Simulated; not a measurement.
# Exchange in YTiO₃, computed in two ways

YTiO₃ (space group Pnma, No. 62), with a = 5.690 Å, b = 7.613 Å and c = 5.338 Å. Both sets of couplings belong to the same ferromagnetic state, computed with PBEsol+U (a plane-wave cutoff of 420 eV and 6 × 4 × 6 k-points), with U = 3 eV on Ti d. One comes from small turns of the moments, whose directions were held while everything else could respond; the other from the magnetic force theorem: the moments turn rigidly by small angles and nothing else responds. Energies follow E = −Σ J(ij) e(i)·e(j) with each pair counted twice, so J > 0 favours parallel moments.

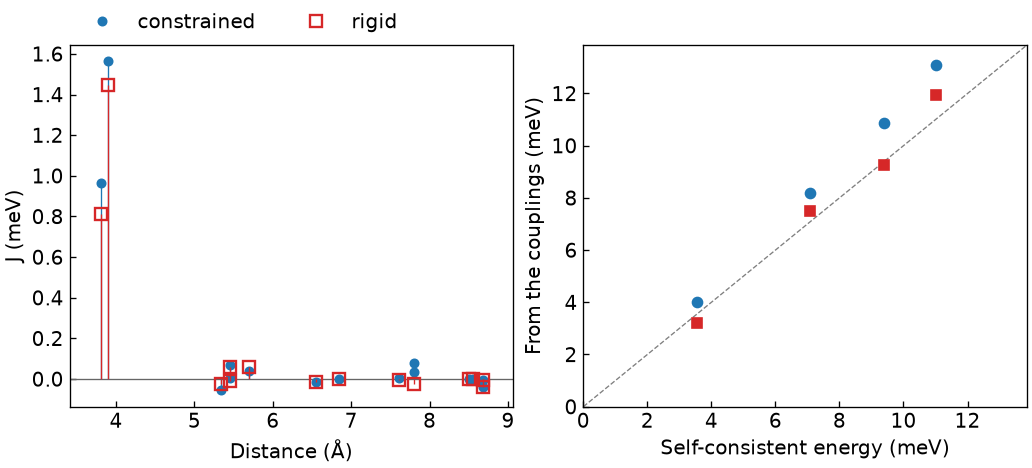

At 3.90 Å, where coupling is strongest, J is 1.56 meV with constrained and 1.45 meV with rigid moments. The second plot sets the energies of four other collinear orders, as the couplings predict them, against self-consistent runs (all per magnetic atom and from this state). The constrained set is off by 2.06 meV at most, the rigid one by 0.94 meV, and the rigid set is closer for every order, which can also be errors that cancel. Rigid moments are the cheaper approximation; they can miss the size of a coupling and at times its sign. The measured Curie temperature is about 30 K (arXiv:0708.1702).

Wall times of the underlying runs (PBEsol+U, spin-polarised, YTiO3, cutoff 420 eV), all on 1 × NVIDIA GB200 (shared by up to 2 runs) with 32 threads of Arm Neoverse V2, shared host:

| run | atoms | k-mesh | runs | wall time |
| --- | --- | --- | --- | --- |
| SCF | 20 | 6×4×6 | 2 | 3.5 to 4.2 s each |
| SCF | 40 | 3×4×6 | 2 | 5.7 to 7.1 s each |
| SCF, exchange couplings and bands, from a saved state | 20 | 6×4×6 | 2 | 19 s to 2.9 min each |

Each time is that of one step. Some steps read the files of earlier runs, which need not all be listed here.
